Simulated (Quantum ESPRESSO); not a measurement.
## Angle-resolved view of monolayer ScCl

Aim: the bands that angle-resolved photoemission would see on monolayer ScCl, and the vacuum level.

Method: DFT, PBEsol, plane waves, ultrasoft GBRV pseudopotentials, scalar-relativistic, in Quantum ESPRESSO 7.5.

## Step 1: Starting point

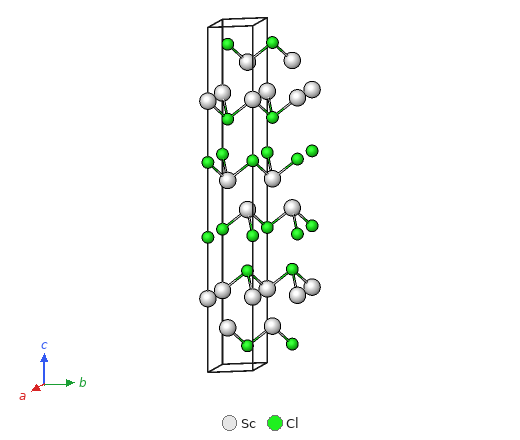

Start, viewed slightly off an axis; scandium white, chlorine green. 1×2×1 cells are drawn. This picture shows the conventional cell, with its axes. Bonds to atoms that aren't drawn are left out. Some periodic images of atoms are drawn too.

## Step 2: The crystal that the slab is cut from

The crystal itself, as given and without relaxation, is the reference for what the surface changes.

scf.in

```
&control
  calculation = 'scf'
  prefix = 'pes'
  outdir = './tmp'
  pseudo_dir = './pp'
  tprnfor = .true.
  tstress = .true.
/
&system
  ibrav = 0
  nat = 4
  ntyp = 2
  ecutwfc = 40.0
  ecutrho = 200.0
  occupations = 'smearing'
  nbnd = 22
  smearing = 'fd'
  degauss = 0.00147
/
&electrons
  conv_thr = 2.4e-08
  mixing_beta = 0.5
  electron_maxstep = 120
/
ATOMIC_SPECIES
Sc 44.9559 sc_pbesol_v1.uspp.F.UPF
Cl 35.4500 cl_pbesol_v1.4.uspp.F.UPF
CELL_PARAMETERS angstrom
 1.736500000 1.002568742 8.903333333
 -1.736500000 1.002568742 8.903333333
 0.000000000 -2.005137485 8.903333333
ATOMIC_POSITIONS crystal
Sc 0.786300000 0.786300000 0.786300000
Sc 0.213700000 0.213700000 0.213700000
Cl 0.608600000 0.608600000 0.608600000
Cl 0.391400000 0.391400000 0.391400000
K_POINTS automatic
8 8 8 0 0 0
```

Launch:

```sh
$ OMP_NUM_THREADS=1 mpirun -n 4 pw.x -nk 4 -in scf.in > scf.out
```

Output:

```text
Program PWSCF v.7.5 starts

     This program is part of the open-source Quantum ESPRESSO suite
     for quantum simulation of materials; please cite
         "P. Giannozzi et al., J. Phys.:Condens. Matter 21 395502 (2009);
         "P. Giannozzi et al., J. Phys.:Condens. Matter 29 465901 (2017);
         "P. Giannozzi et al., J. Chem. Phys. 152 154105 (2020);
          URL
     in publications or presentations arising from this work. More details at

     Parallel version (MPI & OpenMP), running on       4 processor cores
     Number of MPI processes:                 4
     Threads/MPI process:                     1

     MPI processes distributed on     1 nodes
     517671 MiB available memory on the printing compute node when the environment starts

     Current dimensions of program PWSCF are:
     Max number of different atomic species (ntypx) = 10
     Max number of k-points (npk) =  40000
     Max angular momentum in pseudopotentials (lmaxx) =  4
     Message from routine setup:
     using ibrav=0 with symmetry is DISCOURAGED, use correct ibrav instead

     K-points division:     npool     =       4
     Subspace diagonalization in iterative solution of the eigenvalue problem:
     a serial algorithm will be used

     G-vector sticks info
     --------------------
     sticks:   dense  smooth     PW     G-vecs:    dense   smooth      PW
     Sum        1767    1425    469                30009    21523    4161

     Using Slab Decomposition

     bravais-lattice index     =            0
     lattice parameter (alat)  =      17.2463  a.u.
     unit-cell volume          =     627.6094 (a.u.)^3
     number of atoms/cell      =            4
     number of atomic types    =            2
     number of electrons       =        36.00
     number of Kohn-Sham states=           22
     kinetic-energy cutoff     =      40.0000  Ry
     charge density cutoff     =     200.0000  Ry
     scf convergence threshold =      2.4E-08
     mixing beta               =       0.5000
     number of iterations used =            8  plain     mixing
     Exchange-correlation= SLA  PW   PSX  PSC
                           (   1   4  10   8   0   0   0)

     celldm(1)=  17.246266  celldm(2)=   0.000000  celldm(3)=   0.000000
     celldm(4)=   0.000000  celldm(5)=   0.000000  celldm(6)=   0.000000

     crystal axes: (cart. coord. in units of alat)
               a(1) = (   0.190274   0.109855   0.975565 )
               a(2) = (  -0.190274   0.109855   0.975565 )
               a(3) = (   0.000000  -0.219709   0.975565 )

     reciprocal axes: (cart. coord. in units 2 pi/alat)
               b(1) = (  2.627795  1.517158  0.341682 )
               b(2) = ( -2.627795  1.517158  0.341682 )
               b(3) = ( -0.000000 -3.034316  0.341682 )

     PseudoPot. # 1 for Sc read from file:
     ./pp/sc_pbesol_v1.uspp.F.UPF
     Pseudo is Ultrasoft + core correction, Zval = 11.0
     Generated by new atomic code, or converted to UPF format
     Using radial grid of  849 points,  6 beta functions with:
                l(1) =   0
                l(2) =   0
                l(3) =   1
                l(4) =   1
                l(5) =   2
                l(6) =   2
     Q(r) pseudized with  6 coefficients,  rinner =    1.200   1.200   1.200
                                                       1.200   1.200

     PseudoPot. # 2 for Cl read from file:
     ./pp/cl_pbesol_v1.4.uspp.F.UPF
     Pseudo is Ultrasoft + core correction, Zval =  7.0
     Generated by new atomic code, or converted to UPF format
     Using radial grid of  909 points,  6 beta functions with:
                l(1) =   0
                l(2) =   0
                l(3) =   1
                l(4) =   1
                l(5) =   2
                l(6) =   2
     Q(r) pseudized with  8 coefficients,  rinner =    1.300   1.300   1.300
                                                       1.300   1.300

     atomic species   valence    mass     pseudopotential
     Sc               11.00    44.95590     Sc( 1.00)
     Cl                7.00    35.45000     Cl( 1.00)

     12 Sym. Ops., with inversion, found

   Cartesian axes

     site n.     atom                  positions (alat units)
         1        Sc     tau(   1) = (   0.0000000  -0.0000000   2.3012613  )
         2        Sc     tau(   2) = (   0.0000000  -0.0000000   0.6254350  )
         3        Cl     tau(   3) = (  -0.0000000  -0.0000000   1.7811874  )
         4        Cl     tau(   4) = (   0.0000000  -0.0000000   1.1455089  )

     number of k points=    65  Fermi-Dirac smearing, width (Ry)=  0.0015
                       cart. coord. in units 2pi/alat
        k(    1) = (   0.0000000   0.0000000   0.0000000), wk =   0.0039062
        k(    2) = (  -0.0000000  -0.3792895   0.0427103), wk =   0.0234375
        k(    3) = (  -0.0000000  -0.7585790   0.0854205), wk =   0.0234375
        k(    4) = (  -0.0000000  -1.1378685   0.1281308), wk =   0.0234375
        k(    5) = (   0.0000000   1.5171580  -0.1708411), wk =   0.0117188
        k(    6) = (  -0.3284743  -0.1896448   0.0854205), wk =   0.0234375
        k(    7) = (  -0.3284743  -0.5689343   0.1281308), wk =   0.0468750
        k(    8) = (  -0.3284743  -0.9482238   0.1708411), wk =   0.0468750
        k(    9) = (  -0.3284743   1.7068028  -0.1281308), wk =   0.0468750
        k(   10) = (  -0.3284743   1.3275133  -0.0854205), wk =   0.0468750
        k(   11) = (  -0.3284743   0.9482238  -0.0427103), wk =   0.0468750
        k(   12) = (  -0.3284743   0.5689343   0.0000000), wk =   0.0234375
        k(   13) = (  -0.6569487  -0.3792895   0.1708411), wk =   0.0234375
        k(   14) = (  -0.6569487  -0.7585790   0.2135514), wk =   0.0468750
        k(   15) = (  -0.6569487   1.8964475  -0.0854205), wk =   0.0468750
        k(   16) = (  -0.6569487   1.5171580  -0.0427103), wk =   0.0468750
[...]
k(   58) = (   1.9708461   0.3792895  -0.1708411), wk =   0.0234375
        k(   59) = (   1.6423717   0.9482238  -0.1708411), wk =   0.0234375
        k(   60) = (  -0.0000000   0.0000000   0.3843925), wk =   0.0078125
        k(   61) = (   0.0000000   2.6550265   0.0854205), wk =   0.0234375
        k(   62) = (   0.0000000   2.2757370   0.1281308), wk =   0.0234375
        k(   63) = (   2.2993204   1.3275133  -0.2135514), wk =   0.0234375
        k(   64) = (   2.2993204   0.9482238  -0.1708411), wk =   0.0234375
        k(   65) = (   0.0000000   0.0000000  -0.5125233), wk =   0.0039062

     Dense  grid:    30009 G-vectors     FFT dimensions: (  80,  80,  80)

[...]
k =-0.3285 0.9482-0.0427 (  2685 PWs)   bands (ev):

[...]
6.2014   7.3015   7.6183   8.9150   9.2361   9.5852

          k =-0.3285 0.5689 0.0000 (  2681 PWs)   bands (ev):

[...]
5.7752   7.3698   8.0759   9.0048   9.1004   9.2509

          k =-0.6569-0.3793 0.1708 (  2689 PWs)   bands (ev):

[...]
5.8755   7.3357   7.9351   8.8051   9.0520   9.6955

          k =-0.6569-0.7586 0.2136 (  2680 PWs)   bands (ev):

[...]
6.1820   7.3047   7.6433   8.9121   9.2367   9.5881

          k =-0.6569 1.8964-0.0854 (  2687 PWs)   bands (ev):

[...]
6.6227   7.3441   7.3849   9.2654   9.3694   9.5117

          k =-0.6569 1.5172-0.0427 (  2668 PWs)   bands (ev):

[...]
6.9625   7.2240   7.3347   9.2085   9.4973   9.9096

          k =-0.6569 1.1379 0.0000 (  2681 PWs)   bands (ev):

[...]
k =-0.9854-0.5689 0.2563 (  2670 PWs)   bands (ev):

[...]
k =-0.9854 2.0861-0.0427 (  2673 PWs)   bands (ev):

[...]
k =-0.9854 1.7068 0.0000 (  2678 PWs)   bands (ev):

[...]
k = 1.3139 0.7586-0.3417 (  2686 PWs)   bands (ev):

[...]
k =-0.0000 0.0000 0.1281 (  2722 PWs)   bands (ev):

[...]
k =-0.0000-0.3793 0.1708 (  2710 PWs)   bands (ev):

[...]
k =-0.0000-0.7586 0.2136 (  2681 PWs)   bands (ev):

[...]
k = 0.0000 1.8964-0.0854 (  2670 PWs)   bands (ev):

[...]
k = 0.0000 1.5172-0.0427 (  2662 PWs)   bands (ev):

[...]
k = 0.0000 1.1379 0.0000 (  2682 PWs)   bands (ev):

[...]
k = 0.0000 0.7586 0.0427 (  2687 PWs)   bands (ev):

[...]
k =-0.3285-0.1896 0.2136 (  2708 PWs)   bands (ev):

[...]
k =-0.3285-0.5689 0.2563 (  2687 PWs)   bands (ev):

[...]
k =-0.3285 2.0861-0.0427 (  2686 PWs)   bands (ev):

[...]
k =-0.3285 1.7068 0.0000 (  2675 PWs)   bands (ev):

[...]
k =-0.3285 1.3275 0.0427 (  2669 PWs)   bands (ev):

[...]
k =-0.3285 0.9482 0.0854 (  2679 PWs)   bands (ev):

[...]
k =-0.6569-0.3793 0.2990 (  2689 PWs)   bands (ev):

[...]
k =-0.6569 2.2757 0.0000 (  2680 PWs)   bands (ev):

[...]
k =-0.6569 1.8964 0.0427 (  2679 PWs)   bands (ev):

[...]
k =-0.6569 1.5172 0.0854 (  2667 PWs)   bands (ev):

[...]
k =-0.6569 1.1379 0.1281 (  2688 PWs)   bands (ev):

[...]
k = 1.6424 0.9482-0.2990 (  2680 PWs)   bands (ev):

[...]
k = 1.6424 0.5689-0.2563 (  2678 PWs)   bands (ev):

[...]
k = 1.6424 0.1896-0.2136 (  2677 PWs)   bands (ev):

[...]
k = 1.6424-0.1896-0.1708 (  2674 PWs)   bands (ev):

[...]
k = 1.3139 0.7586-0.2136 (  2673 PWs)   bands (ev):

[...]
k = 1.3139 0.3793-0.1708 (  2682 PWs)   bands (ev):

[...]
k = 0.9854 0.5689-0.1281 (  2669 PWs)   bands (ev):

[...]
k =-0.0000 0.0000 0.2563 (  2710 PWs)   bands (ev):

[...]
k =-0.0000-0.3793 0.2990 (  2704 PWs)   bands (ev):

[...]
k = 0.0000 2.2757 0.0000 (  2677 PWs)   bands (ev):

[...]
k = 0.0000 1.8964 0.0427 (  2677 PWs)   bands (ev):

[...]
k = 0.0000 1.5172 0.0854 (  2656 PWs)   bands (ev):

[...]
k =-0.3285-0.1896 0.3417 (  2703 PWs)   bands (ev):

[...]
k =-0.3285 2.4654 0.0427 (  2682 PWs)   bands (ev):

[...]
k =-0.3285 2.0861 0.0854 (  2678 PWs)   bands (ev):

[...]
k =-0.3285 1.7068 0.1281 (  2674 PWs)   bands (ev):

[...]
k = 1.9708 1.1379-0.2563 (  2678 PWs)   bands (ev):

[...]
k = 1.9708 0.7586-0.2136 (  2678 PWs)   bands (ev):

[...]
k = 1.9708 0.3793-0.1708 (  2674 PWs)   bands (ev):

[...]
k = 1.6424 0.9482-0.1708 (  2666 PWs)   bands (ev):

[...]
k =-0.0000 0.0000 0.3844 (  2707 PWs)   bands (ev):

[...]
k = 0.0000 2.6550 0.0854 (  2704 PWs)   bands (ev):

[...]
5.7297   7.3523   8.4588   8.8315   9.0362   9.2303

          k = 0.0000 2.2757 0.1281 (  2671 PWs)   bands (ev):

   -42.1212 -42.0955 -20.9146 -20.8875 -20.8186 -20.8008 -20.7504 -20.7301
    -9.1884  -9.0513   1.7710   2.0667   2.4357   2.5544   3.3688   3.4644
     5.9067   7.3762   7.9259   8.7692   9.0532   9.5192

          k = 2.2993 1.3275-0.2136 (  2701 PWs)   bands (ev):

   -42.1313 -42.0992 -20.9336 -20.8161 -20.7818 -20.7630 -20.7395 -20.7331
    -9.3759  -9.2138   1.5312   2.0531   3.1949   3.2660   3.5732   3.6347
     5.7407   7.3477   8.4638   8.8329   9.0272   9.2296

          k = 2.2993 0.9482-0.1708 (  2680 PWs)   bands (ev):

   -42.1243 -42.0965 -20.9174 -20.8623 -20.8204 -20.7807 -20.7535 -20.7286
    -9.2452  -9.0992   1.7194   2.1845   2.6635   2.6706   3.3848   3.4312
     5.8569   7.3847   8.0814   8.9595   9.1190   9.1523

          k = 0.0000 0.0000-0.5125 (  2698 PWs)   bands (ev):

   -42.1353 -42.1008 -20.9444 -20.7736 -20.7736 -20.7485 -20.7352 -20.7352
    -9.4489  -9.2807   1.4231   1.9142   3.6643   3.6643   3.7039   3.7039
     5.6736   7.2622   8.7755   8.7755   8.9653   9.2866

     the Fermi energy is     7.3510 ev

!    total energy              =    -255.31259528 Ry
     estimated scf accuracy    <          3.6E-10 Ry
     smearing contrib. (-TS)   =      -0.00138550 Ry
     internal energy E=F+TS    =    -255.31120977 Ry

     The total energy is F=E-TS. E is the sum of the following terms:
     one-electron contribution =    -115.62281714 Ry
     hartree contribution      =      67.07532348 Ry
     xc contribution           =     -45.11135698 Ry
     ewald contribution        =    -161.65235914 Ry

     convergence has been achieved in  11 iterations

     negative rho (up, down):  2.988E-02 0.000E+00

     Forces acting on atoms (cartesian axes, Ry/au):

     atom    1 type  1   force =     0.00000000   -0.00000000   -0.01620105
     atom    2 type  1   force =    -0.00000000    0.00000000    0.01620105
     atom    3 type  2   force =     0.00000000   -0.00000000   -0.01599996
     atom    4 type  2   force =    -0.00000000    0.00000000    0.01599996

     Total force =     0.032202     Total SCF correction =     0.000075

     Computing stress (Cartesian axis) and pressure

     negative rho (up, down):  2.988E-02 0.000E+00
          total   stress  (Ry/bohr**3)                   (kbar)     P=      -17.37
  -0.00011538   0.00000000  -0.00000000          -16.97        0.00       -0.00
  -0.00000000  -0.00011538  -0.00000000           -0.00      -16.97       -0.00
  -0.00000000  -0.00000000  -0.00012343           -0.00       -0.00      -18.16

     XML data file, charge density, pseudopotentials, collected wavefunctions

     Called by init_run:

     Called by electrons:

     Called by c_bands:

     Called by *egterg:

     Called by h_psi:
                                        0.00s GPU  (     959 calls)

     General routines

     Parallel routines

=------------------------------------------------------------------------------=
   JOB DONE.
=------------------------------------------------------------------------------=
```

Run time: 75 s. Hardware: 4 MPI ranks of Intel Xeon 6975P-C (Granite Rapids), shared host.

This step gave:

* free energy: -3473.7048 eV
* Fermi energy: 7.351 eV
* pressure: -1.737 GPa

The run ends at a pressure of -1.74 GPa, with forces up to 0.42 eV/Å.

[end of part 1 of 12]

[Logs are printed without paths, hosts, clocks, repeated set-up lines and the standing remarks that a program may print on its own settings, such as how far it seeks lower states.]

[Hosts, paths, dates, database ids (printed as entryN), source tags and the programs' standing remarks are cut or masked in the printed files.]

[Maps of the electrostatic potential energy from the unnamed code leave out the sawtooth potential of an applied field or a dipole correction, so their vacuum need not be flat; work functions include it.]
